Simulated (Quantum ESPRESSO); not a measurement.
# Infrared lines of HfO₂

HfO₂, cubic, space group Fm3̄m (No. 225); a = 4.978 Å. The modes were computed with LDA in Quantum ESPRESSO (a plane-wave cutoff of 680 eV and 8 × 8 × 8 k-points), at the computed lattice constants. Each line is drawn with a width of 10 cm⁻¹, chosen for the plot; the lines are those of transverse modes, and the longitudinal ones of polar modes lie higher.

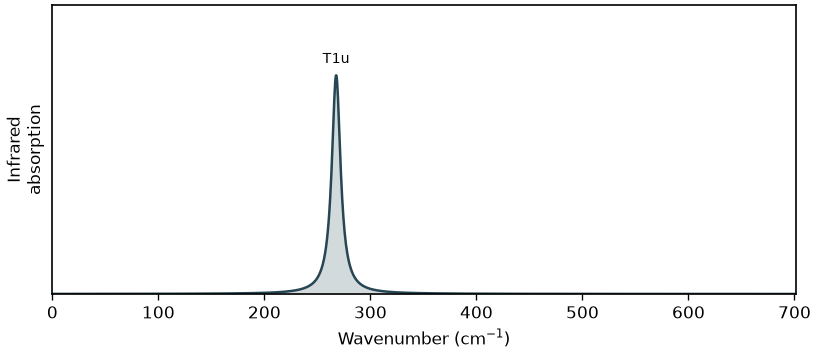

Of the 9 modes at the zone centre three are acoustic. The other 6 lie at two frequencies. Only the T1u mode at 267.7 cm⁻¹ shows in the infrared spectrum.

Pure HfO₂ takes this form only at high temperature.

Measured cost of this study's runs, whether or not they are used above (LDA, HfO2, 3 atoms, k-mesh 8×8×8, cutoff 50 Ry), on shared hosts:

| program | run | hardware | wall time |
| --- | --- | --- | --- |
| Quantum ESPRESSO's pw.x | SCF | 4 MPI ranks of Arm Neoverse V2 | 5.8 s |
| Quantum ESPRESSO's ph.x | phonons by linear response | 4 MPI ranks of Arm Neoverse V2 | 87 s |
| Quantum ESPRESSO's dynmat.x | zone-centre modes, IR and Raman | 1 thread of Arm Neoverse V2 | 0.47 s |

Each time is that of one step. Some steps read the files of earlier runs, which need not all be listed here.

[This study's Quantum ESPRESSO runs used version 7.5.]
